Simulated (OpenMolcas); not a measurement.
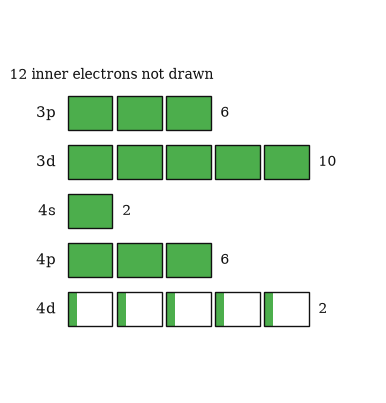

*The outer shells of the leading configuration of the lowest level: a box for each of the 2l + 1 orbitals, shaded by the share of the shell that is filled, with the electron count at the right.*

Nb³⁺: multiconfigurational calculation

- system: Nb³⁺.
- method: state-averaged XMS-CASPT2, IPEA shift 0, real shift 0.1 hartree, closed shells 4s 4p correlated, active space 2 electrons in the shell 4d, basis ANO-R3, X2C scalar Hamiltonian, spin-orbit coupling by RASSI with atomic mean-field integrals (OpenMolcas)

The input:
```
&GATEWAY
Coord
1

Nb 0.0 0.0 0.0
Basis=ANO-R3
Group=XYZ
NoMove
AngMom=0.0 0.0 0.0
AMFI
&SEWARD
&RASSCF
FileOrb=start.orb
Symmetry=1
Spin=3
nActEl=2 0 0
Inactive=9 9
Ras2=5 0
CIRoot=10 10 1
SDav=10
CIMx=300
Iter=120 100
PrWF=0.3
OrbListing=Nothing
MaxOrb=0
Atom
>>> COPY $Project.JobIph JOB001
&RASSCF
FileOrb=start.orb
Symmetry=1
Spin=1
nActEl=2 0 0
Inactive=9 9
Ras2=5 0
CIRoot=15 15 1
SDav=15
CIMx=300
Iter=120 100
PrWF=0.3
OrbListing=Nothing
MaxOrb=0
Atom
CIOnly
>>> COPY $Project.JobIph JOB002
&RASSI
NrOfJobIphs=2 10 15
1 2 3 4 5 6 7 8 9 10
1 2 3 4 5 6 7 8 9 10 11 12 13 14 15
IphNames
JOB001
JOB002
EJob
SpinOrbit
DIPRint=1.0
SOCoupling=1000.0
Subsets=2
MEES
Property=10
'ANGMOM' 1 'ANGMOM' 2 'ANGMOM' 3 'MLTPL  1' 1 'MLTPL  1' 2 'MLTPL  1' 3
'AMFI' 1 'AMFI' 2 'AMFI' 3 'MLTPL  2' 6
SOProperty=3
'ANGMOM' 1 'ANGMOM' 2 'ANGMOM' 3
>>> COPY JOB001 $Project.JobIph
&CASPT2
XMultistate=10 1 2 3 4 5 6 7 8 9 10
Frozen=8 6
IPEA=0.0
Shift=0.1
MaxIter=60
WThr=0.0 0.3 0.05
PrWF=0.5
NoMix
>>> COPY JOB002 $Project.JobIph
&CASPT2
XMultistate=15 1 2 3 4 5 6 7 8 9 10 11 12 13 14 15
Frozen=8 6
IPEA=0.0
Shift=0.1
MaxIter=60
WThr=0.0 0.3 0.05
PrWF=0.5
NoMix
```

The file start.orb holds starting orbitals from an earlier step. A driver script formed the levels outside the program, from RASSI's spin-orbit matrix and the CASPT2 energies (for multi-state variants, the effective Hamiltonian), averaged over the components of each term or state. The log and the time are those of the CASPT2 step.

Hardware: 1 thread of Arm Neoverse V1, 24 GiB of memory available, shared host.

Command:
```bash
OMP_NUM_THREADS=1 MOLCAS_MEM=2252 MOLCAS_PROJECT=a pymolcas a.inp > a.log  # once for each step of the input, in one work folder
```

The program's output (extracts):
```
--- CASPT2 ---
Orbital specifications:
      -----------------------

      Symmetry species                           1   2
                                                ag  au
      Frozen orbitals                            8   6
      Inactive orbitals                          1   3
      Active orbitals                            5   0
      Secondary orbitals                        42  41
      Deleted orbitals                           0   0
      Number of basis functions                 56  50
Type of calculation                        XMS-CASPT2
      Fock operator                              state-average
      IPEA shift                                 0.00
      Real shift                                 0.10
      Imaginary shift                            0.00
      The input orbitals will be transformed to quasi-canonical
      The input states will be rotated to diagonalize the Fock operator
Reference energy:       -3815.6770230221
      E2 (Non-variational):      -0.2960180964
      Shift correction:          -0.0057068473
      E2 (Variational):          -0.3017249437
      Total energy:           -3815.9787479658
      Residual norm:              0.0000000895
      Reference weight:           0.94601
      Contributions to the CASPT2 correlation energy
      Active & Virtual Only:         -0.0073283035
      One Inactive Excited:          -0.1067807824
      Two Inactive Excited:          -0.1819090105
Reference energy:       -3815.6770230221
      E2 (Non-variational):      -0.2941194428
      Shift correction:          -0.0056440585
      E2 (Variational):          -0.2997635013
      Total energy:           -3815.9767865233
      Residual norm:              0.0000000853
      Reference weight:           0.94657
      Contributions to the CASPT2 correlation energy
      Active & Virtual Only:         -0.0058906854
      One Inactive Excited:          -0.1070647335
      Two Inactive Excited:          -0.1811640239
::    XMS-CASPT2 Root  1     Total energy:  -3815.97670943
::    XMS-CASPT2 Root  2     Total energy:  -3815.97667762
::    XMS-CASPT2 Root  3     Total energy:  -3815.97666550
::    XMS-CASPT2 Root  4     Total energy:  -3815.97665630
::    XMS-CASPT2 Root  5     Total energy:  -3815.97663459
::    XMS-CASPT2 Root  6     Total energy:  -3815.97662622
::    XMS-CASPT2 Root  7     Total energy:  -3815.97659158
::    XMS-CASPT2 Root  8     Total energy:  -3815.93394878
::    XMS-CASPT2 Root  9     Total energy:  -3815.93390980
::    XMS-CASPT2 Root 10     Total energy:  -3815.93388709
--- CASPT2 ---
Orbital specifications:
      -----------------------

      Symmetry species                           1   2
                                                ag  au
      Frozen orbitals                            8   6
      Inactive orbitals                          1   3
      Active orbitals                            5   0
      Secondary orbitals                        42  41
      Deleted orbitals                           0   0
      Number of basis functions                 56  50
Type of calculation                        XMS-CASPT2
      Fock operator                              state-average
      IPEA shift                                 0.00
      Real shift                                 0.10
      Imaginary shift                            0.00
      The input orbitals will be transformed to quasi-canonical
      The input states will be rotated to diagonalize the Fock operator
Reference energy:       -3815.6313178183
      E2 (Non-variational):      -0.3107106264
      Shift correction:          -0.0066471372
      E2 (Variational):          -0.3173577636
      Total energy:           -3815.9486755818
      Residual norm:              0.0000004504
      Reference weight:           0.93767
      Contributions to the CASPT2 correlation energy
      Active & Virtual Only:         -0.0226474993
      One Inactive Excited:          -0.1016497721
      Two Inactive Excited:          -0.1864133549
Reference energy:       -3815.6313178183
      E2 (Non-variational):      -0.3059877321
      Shift correction:          -0.0062493739
      E2 (Variational):          -0.3122371060
      Total energy:           -3815.9435549243
      Residual norm:              0.0000003862
      Reference weight:           0.94118
      Contributions to the CASPT2 correlation energy
      Active & Virtual Only:         -0.0143613965
      One Inactive Excited:          -0.1097164481
      Two Inactive Excited:          -0.1819098875
::    XMS-CASPT2 Root  1     Total energy:  -3815.94452887
::    XMS-CASPT2 Root  2     Total energy:  -3815.94451148
::    XMS-CASPT2 Root  3     Total energy:  -3815.94446603
::    XMS-CASPT2 Root  4     Total energy:  -3815.94444010
::    XMS-CASPT2 Root  5     Total energy:  -3815.94437465
::    XMS-CASPT2 Root  6     Total energy:  -3815.91915047
::    XMS-CASPT2 Root  7     Total energy:  -3815.91911491
::    XMS-CASPT2 Root  8     Total energy:  -3815.91911300
::    XMS-CASPT2 Root  9     Total energy:  -3815.91907516
::    XMS-CASPT2 Root 10     Total energy:  -3815.91905714
::    XMS-CASPT2 Root 11     Total energy:  -3815.91900736
::    XMS-CASPT2 Root 12     Total energy:  -3815.91896315
::    XMS-CASPT2 Root 13     Total energy:  -3815.91889460
::    XMS-CASPT2 Root 14     Total energy:  -3815.91887127
::    XMS-CASPT2 Root 15     Total energy:  -3815.83676385
```

Spin-orbit levels, grouped by J and assigned:

| Configuration | Level | E (cm⁻¹) | LS purity (%) | Landé g |
| --- | --- | --- | --- | --- |
| 4d² | ³F₂ | 0 | 99 | 0.671 |
| 4d² | ³F₃ | 1,070 | 100 | 1.084 |
| 4d² | ³F₄ | 2,307 | 100 | 1.250 |
| 4d² | ¹D₂ | 8,270 | 89 | 1.044 |
| 4d² | ³P₀ | 10,020 | 100 | – |
| 4d² | ³P₁ | 10,450 | 100 | 1.501 |
| 4d² | ³P₂ | 11,380 | 90 | 1.453 |
| 4d² | ¹G₄ | 14,070 | 100 | 1.001 |
| 4d² | ¹S₀ | 32,200 | 100 | – |

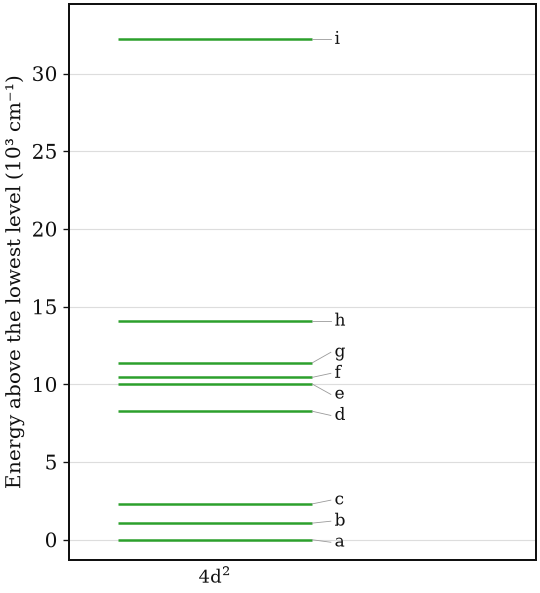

*The lowest computed levels of Nb IV (Nb³⁺), 9 of them lettered.*

a: 4d² ³F₂ at 0; b: 4d² ³F₃ at 1,070 cm⁻¹; c: 4d² ³F₄ at 2,310 cm⁻¹; d: 4d² ¹D₂ at 8,270 cm⁻¹; e: 4d² ³P₀ at 10,000 cm⁻¹; f: 4d² ³P₁ at 10,400 cm⁻¹; g: 4d² ³P₂ at 11,400 cm⁻¹; h: 4d² ¹G₄ at 14,100 cm⁻¹; i: 4d² ¹S₀ at 32,200 cm⁻¹.

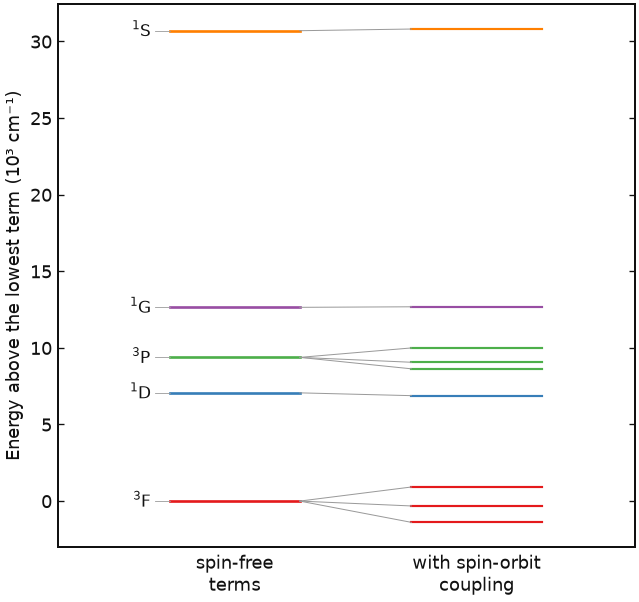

*Terms of Nb³⁺ without and with spin-orbit coupling; the J values are left off.*

³F (at 0) splits over 2,310 cm⁻¹ into J = 2, 3, 4 from the bottom up (normal); ¹D (at 7,060 cm⁻¹) gives the one level J = 2; ³P (at 9,380 cm⁻¹) splits over 1,360 cm⁻¹ into J = 0, 1, 2 from the bottom up (normal); ¹G (at 12,600 cm⁻¹) gives the one level J = 4; ¹S (at 30,700 cm⁻¹) gives the one level J = 0. The ground level lies 1,390 cm⁻¹ below the lowest term.

Results in brief:

```tsv
quantity	value
outcome	converged
lowest level	4d² ³F₂
first excited level	4d² ³F₃, 1,070 cm⁻¹
energy of the lowest spin-free term	−3815.97665 hartree
energy of the lowest spin-orbit level	−3815.98298 hartree
CASPT2 correlation energy	−0.2996 hartree
largest spread among components of a term	61.3 cm⁻¹
lowest reference weight	0.937
wall time	5.6 s
```

Notes:

The components of ¹G, which symmetry makes degenerate, are split by 61 cm⁻¹ in CASPT2. This is an artefact; the levels of such states rest on averages and are uncertain by about as much. Caveats: only configurations of the active space are included.
